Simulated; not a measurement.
# Angle-resolved view of the (111) face of CsCl-type YCu (slab Y6Cu5), part 3 of 3

Aim: the bands that angle-resolved photoemission would see on the (111) face of CsCl-type YCu (slab Y6Cu5), and the vacuum level.

DFT, LDA, plane-wave PAW, default files, scalar-relativistic.

So far. Step 2 (Layer-resolved bands, DOS and potential): The largest force component on a free atom is 0.052 eV/Å, a little over the usual target of 0.03 eV/Å. At the Fermi level the DOS is 8.25 states/eV a cell, and on the broadened curves Y 4d holds 70 % of the total there. Step 3 (A slab without images along the normal): The work function move by 0.00 eV at most against the base run, so this change doesn't matter for them.

## (7) Z+1 stand-in on atom 6

System of this step: Y6ZnCu4. The cell holds 11 atoms: 6 Y, 4 Cu and 1 Zn. Cell: a = 4.891 Å, b = 4.891 Å, c = 25.983 Å, α = 90.0°, β = 90.0°, γ = 60.0°. It derives from YCu. Regions: L1, 1 atom (1 Y); L2, 1 atom (1 Cu); L3, 1 atom (1 Y); mid, 3 atoms (2 Y and 1 Zn); rest, 5 atoms (3 Cu and 2 Y). Vacuum lies along c.

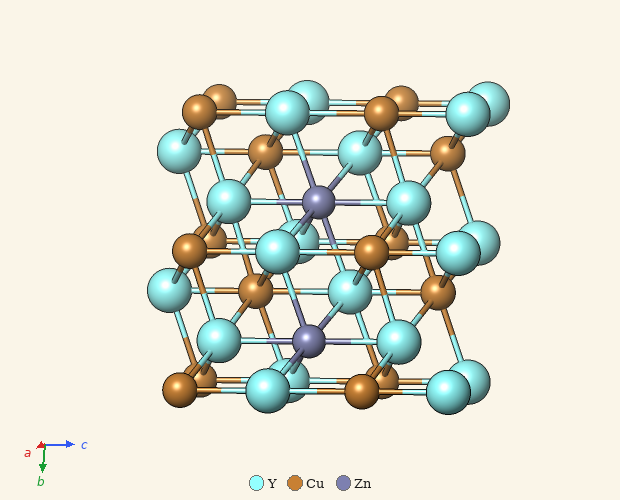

The cell of this step (yttrium teal, copper orange, zinc blue). 1×2×1 cells are drawn. Some periodic images of atoms are drawn too.

The same swap on atom 6.

The input, input.yaml:

```yaml
crystal:
  lattice:
    - [4.8905136848, 0.0, 0.0]
    - [2.4452568424, 4.2353090886, 0.0]
    - [0.0, 0.0, 25.9827192565]
  atoms:
    - { symbol: "Y", position: [1.0, 0.0, 0.6825896944] }
    - { symbol: Cu, position: [0.3333333333, 0.3333333333, 0.6459232454] }
    - { symbol: "Y", position: [0.6666666667, 0.6666666667, 0.609973711] }
    - { symbol: Cu, position: [1.0, 0.0, 0.57684122] }
    - { symbol: "Y", position: [0.3333333333, 0.3333333333, 0.53842061] }
    - { symbol: Zn, position: [0.6666666667, 0.6666666667, 0.5] }
    - { symbol: "Y", position: [1.0, 0.0, 0.46157939] }
    - { symbol: Cu, position: [0.3333333333, 0.3333333333, 0.4228757765] }
    - { symbol: "Y", position: [0.6666666667, 0.6666666667, 0.3899212787] }
    - { symbol: Cu, position: [1.0, 0.0, 0.3540342007] }
    - { symbol: "Y", position: [0.3333333333, 0.3333333333, 0.3171796631] }
kpoints:
  mp_grid: { grid: [12, 12, 1] }
scf:
  occupations: { method: fermi_dirac, width: 0.05 }
  n_extra_bands: 12
hamiltonian:
  xc: lda
  pseudopotentials: { kind: paw }
output:
  forces: true
  write_potential: true
  volumetric_format: []
efield:
  axis: 3
  dipole_correction: true
```

The run is started by

```console
$ dft run input.yaml --threads 8 --pin off --max-ram 20480MiB --backend cpu --events-out ev --progress --plain --runs-dir out
```

Numbers of over 12 decimals in the logs are rounded to 6 here.

Output:

```text
[...]
Crystal: 11 atoms, lattice volume = 538.176 Å³
Basis set: ecut = 420 eV, 10545 PW (Γ)
Bands: 89, of which v1, the nominal top of the filled ones, is band 77 counted from 1 (76 counted from 0)
Symmetry: 6 space group operations
[...]
k-points: 19 of 144 (time reversal used)
[...]
k-point 0: bands = [... 73 lower, 2.7124, 2.7124, 3.6484, 3.6484, 3.9093, 3.9299, 3.9299, 3.9762, ... 8 higher]
  k-point 1: bands = [... 73 lower, 2.6388, 2.7758, 3.4382, 3.6804, 3.8754, 3.9376, 4.0068, 4.0152, ... 8 higher]
  k-point 2: bands = [... 73 lower, 2.5241, 2.9579, 3.0965, 3.6223, 3.7671, 3.9588, 3.9929, 4.0490, ... 8 higher]
  k-point 18: bands = [... 73 lower, 2.5901, 3.1356, 3.1374, 3.9226, 4.0454, 4.1111, 4.1115, 4.3407, ... 8 higher]
[key lines of the parts left out:]
SCF converged after 13 iterations
Free energy (F): -51941.775487 eV
Fermi energy:    3.745945 eV
Dipole field:    D = -0.000065 V/Å  (p = -0.000193 e·Å, saw-weighted, corrected)
Work function:   Φ+ = 2.7240 eV   Φ− = 2.7224 eV
```

It took 21 s on 8 threads of AMD EPYC 7B13 (Zen 3), shared host; peak memory 2.4 GiB; 2.7 min of CPU time.

Numbers from this step:

- free energy: -51941.7755 eV
- energy at zero smearing: -51941.7348 eV
- smearing term TS: 0.08142 eV
- Fermi energy: 3.746 eV

## (8) Z+1 stand-in on atom 5

System of this step: Y5ZrCu5. The cell holds 11 atoms: 5 Y, 5 Cu and 1 Zr. Cell: a = 4.891 Å, b = 4.891 Å, c = 25.983 Å, α = 90.0°, β = 90.0°, γ = 60.0°. It derives from YCu. Regions: L1, 1 atom (1 Y); L2, 1 atom (1 Cu); L3, 1 atom (1 Y); mid, 3 atoms (1 Zr, 1 Cu and 1 Y); rest, 5 atoms (3 Cu and 2 Y). Vacuum lies along c.

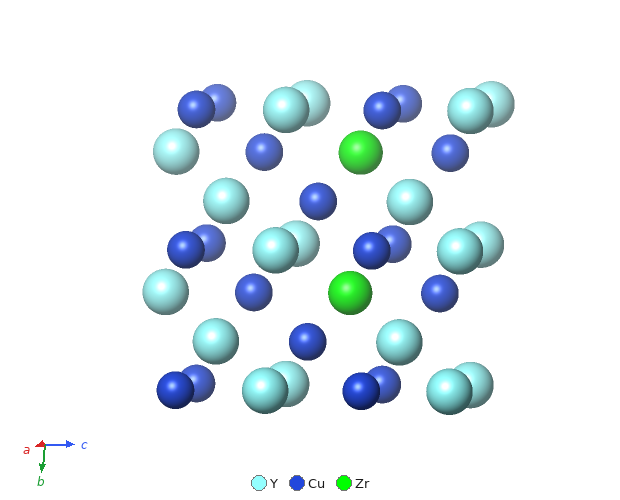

The cell of this step (yttrium light teal, copper blue, zirconium green). 1×2×1 cells are drawn. Some periodic images of atoms are drawn too.

The same swap on atom 5.

Edit input.yaml of step 7 so:

```diff
@@ -10,4 +10,4 @@
     - { symbol: Cu, position: [1.0, 0.0, 0.57684122] }
-    - { symbol: "Y", position: [0.3333333333, 0.3333333333, 0.53842061] }
-    - { symbol: Zn, position: [0.6666666667, 0.6666666667, 0.5] }
+    - { symbol: Zr, position: [0.3333333333, 0.3333333333, 0.53842061] }
+    - { symbol: Cu, position: [0.6666666667, 0.6666666667, 0.5] }
     - { symbol: "Y", position: [1.0, 0.0, 0.46157939] }
```

Output:

```text
[...]
Crystal: 11 atoms, lattice volume = 538.176 Å³
Basis set: ecut = 420 eV, 10545 PW (Γ)
Bands: 93, of which v1, the nominal top of the filled ones, is band 81 counted from 1 (80 counted from 0)
Symmetry: 6 space group operations
[...]
k-points: 19 of 144 (time reversal used)
[...]
k-point 0: bands = [... 77 lower, 2.8341, 2.8341, 3.6868, 3.6868, 3.9429, 3.9453, 3.9453, 4.0352, ... 8 higher]
  k-point 1: bands = [... 77 lower, 2.7639, 2.8913, 3.5201, 3.7101, 3.8801, 3.9527, 4.0406, 4.0707, ... 8 higher]
  k-point 2: bands = [... 77 lower, 2.6747, 3.0571, 3.2178, 3.6912, 3.7603, 3.9857, 4.0156, 4.0778, ... 8 higher]
  k-point 18: bands = [... 77 lower, 2.7134, 3.2701, 3.3181, 3.9855, 4.0733, 4.0816, 4.1533, 4.3516, ... 8 higher]
[key lines of the parts left out:]
SCF converged after 14 iterations
Free energy (F): -55582.039588 eV
Fermi energy:    3.777731 eV
Dipole field:    D = 0.000585 V/Å  (p = 0.001741 e·Å, saw-weighted, corrected)
Work function:   Φ+ = 2.7290 eV   Φ− = 2.7442 eV
```

Run time: 21 s. Hardware: 8 threads; peak memory 2.5 GiB; 2.7 min of CPU time.

This step gave:

```yaml
free_energy: -55582.0396 eV
energy_at_zero_smearing: -55581.9902 eV
smearing_term_ts: 0.09885 eV
fermi_energy: 3.778 eV
```

## (9) Shifts from the Z+1 runs

An atom with a screened core hole acts like the next element, so the difference of two such total energies is the shift between the two sites; positive is more bound. Shifts count from the last listed atom of each element.

```tsv
atom	region	replaced by	shell meant	free energy (eV)	shift (eV)
Y1	layer 1	Zr	3d	-55581.183	+0.86
Y3	layer 3	Zr	3d	-55582.128	-0.09
Y5	middle	Zr	3d	-55582.040	+0.00
Cu2	layer 2	Zn	2p	-51941.767	+0.01
Cu6	middle	Zn	2p	-51941.775	+0.00
```

The stand-in's nearest image is 4.9 Å away. The method gives no absolute levels and the same shift for every shell of an atom.

## (10) Maps in the surface zone

System of this step: Y6Cu5. The cell holds 11 atoms: 6 Y and 5 Cu. Cell: a = 4.891 Å, b = 4.891 Å, c = 25.983 Å, α = 90.0°, β = 90.0°, γ = 60.0°. It derives from YCu. How the cell was made: not stoichiometric; both faces alike. Regions: L1, 1 atom (1 Y); L2, 1 atom (1 Cu); L3, 1 atom (1 Y); mid, 3 atoms (2 Y and 1 Cu); rest, 5 atoms (3 Cu and 2 Y). Vacuum lies along c.

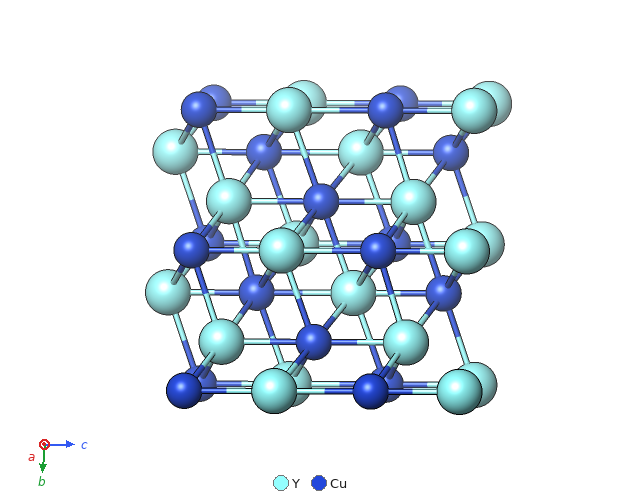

The cell of this step (yttrium light teal, copper blue). 1×2×1 cells are drawn. Some periodic images of atoms are drawn too.

Analysers record intensity over the zone at fixed energy, so the same weights are taken on a square grid of wave vectors.

Edit input.yaml of step 8 so:

```diff
@@ -10,3 +10,3 @@
     - { symbol: Cu, position: [1.0, 0.0, 0.57684122] }
-    - { symbol: Zr, position: [0.3333333333, 0.3333333333, 0.53842061] }
+    - { symbol: "Y", position: [0.3333333333, 0.3333333333, 0.53842061] }
     - { symbol: Cu, position: [0.6666666667, 0.6666666667, 0.5] }
@@ -21,3 +21,3 @@
   occupations: { method: fermi_dirac, width: 0.05 }
-  n_extra_bands: 12
+  n_extra_bands: 15
 hamiltonian:
@@ -29,4 +29,18 @@
   volumetric_format: []
-efield:
-  axis: 3
-  dipole_correction: true
+  eigenstates:
+    kpoints:
+      - [0.2839185, 0.0218145, 0.0]
+      - [0.3555267, 0.0576186, 0.0]
+      - [0.4271348, 0.0934227, 0.0]
+      - [0.498743, 0.1292267, 0.0]
+      - [-0.4296489, 0.1650308, 0.0]
+      - [-0.3580407, 0.2008349, 0.0]
+      # [... 115 more points ...]
+      - [-0.0716081, -0.0358041, 0.0]
+      - [0.0, 0.0, 0.0]
+    e_range: [-3.0, 1.5]
+    unfold:
+      supercell_matrix: [[1, 0, 0], [0, 1, 0], [0, 0, 1]]
+      layers:
+        axis: 3
+        edges: [0.163231, 0.406398, 0.410702, 0.589067, 0.593407, 0.836538]
```

Output:

```text
[...]
Crystal: 11 atoms, lattice volume = 538.176 Å³
Basis set: ecut = 420 eV, 10545 PW (Γ)
Bands: 96, of which v1, the nominal top of the filled ones, is band 81 counted from 1 (80 counted from 0)
Symmetry: 6 space group operations
[...]
k-points: 19 of 144 (time reversal used)
[...]
SCF iter   1: F=—  HF=-55251.049191 eV  |F-HF|=—  |Δ(HF+E_count)|=         —  Δρ=7.45e-3  dr2=5.30e-1  ethr=1.77e-3  ⟨swp⟩=7.5  Hψ=7045  notcnv=0  defer=3
[...]
SCF iter  11: F=-55250.991202 eV  HF=-55250.991202 eV  |F-HF|=6.75e-8  |Δ(HF+E_count)|=   3.08e-8  Δρ=4.31e-6  dr2=6.92e-8  ethr=6.21e-11  ⟨swp⟩=16.8  Hψ=12909  notcnv=0
SCF 1 converged in 11 iterations: F = -55250.991202 eV  dr2 = 6.92e-8
[...]
NSCF: frozen V_eff on 123 k-points
[...]
SCF converged after 11 iterations
Free energy (F): -55250.991202 eV
[...]
Internal energy: -55250.926754 eV  (E = F + TS)
E sigma→0 (E₀):  -55250.958978 eV
Entropy (-TS):   -0.064447 eV (-5.859 meV/atom)
Fermi energy:    3.778750 eV
[...]
--- Forces (eV/Å), atoms counted from 1 ---
  atom   1  Y      0.00000000    -0.00000000    -0.00111956
  atom   2  Cu     0.00000000     0.00000000     0.04875671
  atom   3  Y     -0.00000000    -0.00000000    -0.05006807
  atom   4  Cu    -0.00000000     0.00000000    -0.01779396
  atom   5  Y      0.00000000    -0.00000000    -0.18963697
  atom   6  Cu    -0.00000000     0.00000000    -0.00228326
  atom   7  Y      0.00000000     0.00000000     0.17682805
  atom   8  Cu     0.00000000    -0.00000000     0.02405411
  atom   9  Y      0.00000000     0.00000000     0.05215607
  atom  10  Cu    -0.00000000    -0.00000000    -0.04845288
  atom  11  Y     -0.00000000     0.00000000     0.00748314
  max |Σ_I F_I| component: 7.66e-5 eV/Å
--- Band table (eV; the first three rows and the last of 19) ---
  k-point 0: bands = [... 77 lower, 2.8459, 2.8459, 3.8509, 3.8509, 3.9683, 4.0471, 4.1733, 4.1733, ... 11 higher]
  k-point 1: bands = [... 77 lower, 2.7802, 2.9044, 3.6457, 3.8859, 4.0630, 4.0757, 4.1684, 4.1710, ... 11 higher]
  k-point 2: bands = [... 77 lower, 2.7150, 3.0739, 3.3201, 3.8341, 3.9793, 4.0545, 4.1688, 4.1898, ... 11 higher]
  k-point 18: bands = [... 77 lower, 2.7470, 3.3380, 3.3395, 4.0192, 4.1084, 4.2079, 4.2085, 4.6491, ... 11 higher]
```

Elapsed: 1.7 min, on 8 threads; peak memory 4.7 GiB; 14 min of CPU time.

This step gave:

| Item | Value |
| --- | --- |
| free energy | -55250.9912 eV |
| energy at zero smearing | -55250.9590 eV |
| smearing term TS | 0.06445 eV |
| Fermi energy | 3.779 eV |
| work function, upper face | 2.752 eV |
| work function, lower face | 2.752 eV |

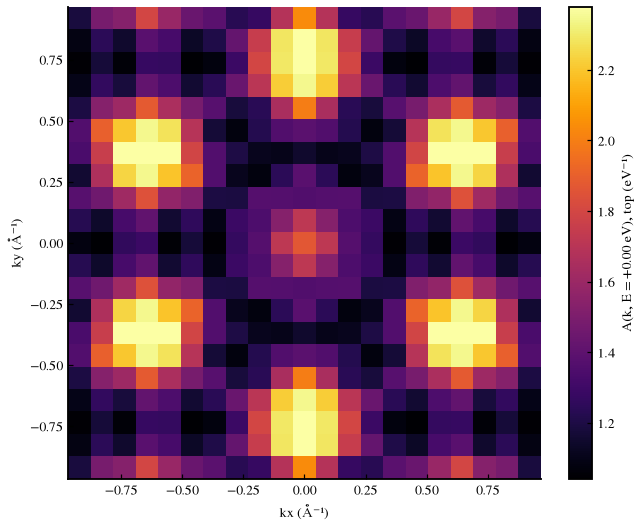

A(k, E = +0.00 eV), top over kx and ky. Zero: Fermi level; centre [0, 0, 0]; axes [1, 0, 0], [0, 1, 0].

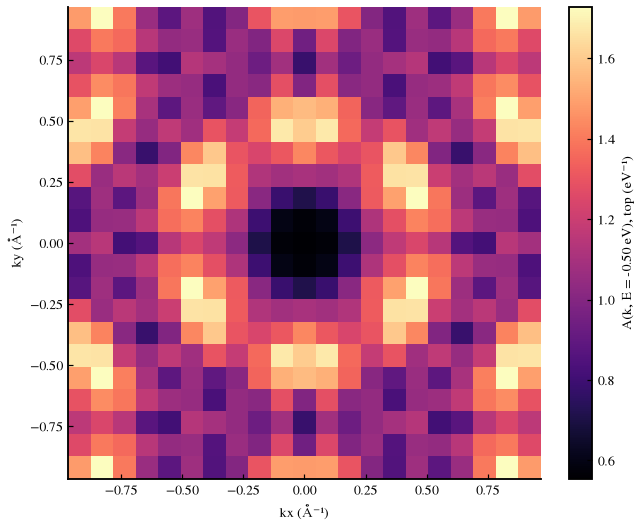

A(k, E = -0.50 eV), top over kx and ky. Zero: Fermi level; centre [0, 0, 0]; axes [1, 0, 0], [0, 1, 0].

Levels are drawn here with a half width of 0.2 eV, so heights of A(k,E) don't compare between steps with other widths.

In the map at +0.00 eV the intensity peaks 0.83 Å⁻¹ from the map's centre (the map runs past the first zone), and 100 % of the points pass 30 % of that peak; the grid step of 0.09 Å⁻¹ is coarse against sharp contours.

## (11) Results

```
work function                                                                : 2.75 eV
Cu 3d centre of the filled part above −10 eV, from the plotted curve, middle : -3.18 eV
Y 4d centre of the filled part above −10 eV, from the plotted curve, middle  : -2.03 eV
Y 4d centre of the filled part above −10 eV, from the plotted curve, layer 1 : -1.52 eV
Y 4d centre of the filled part above −10 eV, from the plotted curve, layer 3 : -1.90 eV
Y core shifts among the listed atoms, from the last listed one               : -0.09 to +0.86 eV
Cu core shifts among the listed atoms, from the last listed one              : +0.00 to +0.01 eV
```

In words: The Fermi level of the (111) face of CsCl-type YCu (slab Y6Cu5) lies 2.75 eV below the vacuum. Only the strongest levels a point were stored, too few to count surface states. Core shifts by the Z+1 route: Y -0.09 to +0.86 eV; Cu +0.00 to +0.01 eV. Among the sites run, the most bound Y 3d level is that of Y1 (layer 1), bonded to 4 Cu and 3 Y; the least bound, 0.95 eV shallower, that of Y3 (layer 3), bonded to 7 Cu and 6 Y. At 21.2 eV the valence spectrum has its highest listed peaks within 10.8 eV at 0.3 eV (Y 4d), 2.5 eV (Y 4d) and 3.2 eV (Cu 3d). At 1486.7 eV the valence spectrum has its highest listed peak within 13 eV at 3.2 eV (Cu 3d), and the deeper Y 4p line at 22.5 eV is higher still (without the spin–orbit splitting that a measurement shows). The shell named is the one with most of the intensity, cross sections included, not always the one with most states there. With Coulomb interaction cut along the normal, the work function stays within 0.02 eV. The structure comes from a computed Materials Project entry, not from a measurement. Small or evenly spaced maxima in the DOS and spectra can be ripples of the k-mesh or the slab's few quantum-well levels. The slab's own atoms span 9.5 Å, so bulk bands appear as a few quantum-well levels, and states of the two faces can mix.

[Logs are printed without paths, hosts, clocks, repeated set-up lines and the standing remarks that a program may print on its own settings, such as how far it seeks lower states.]

[Hosts, paths, dates, database ids (printed as entryN), source tags and the programs' standing remarks are cut or masked in the printed files.]

[Maps of the electrostatic potential energy from the program leave out the sawtooth potential of an applied field or a dipole correction, so their vacuum need not be flat; work functions include it.]
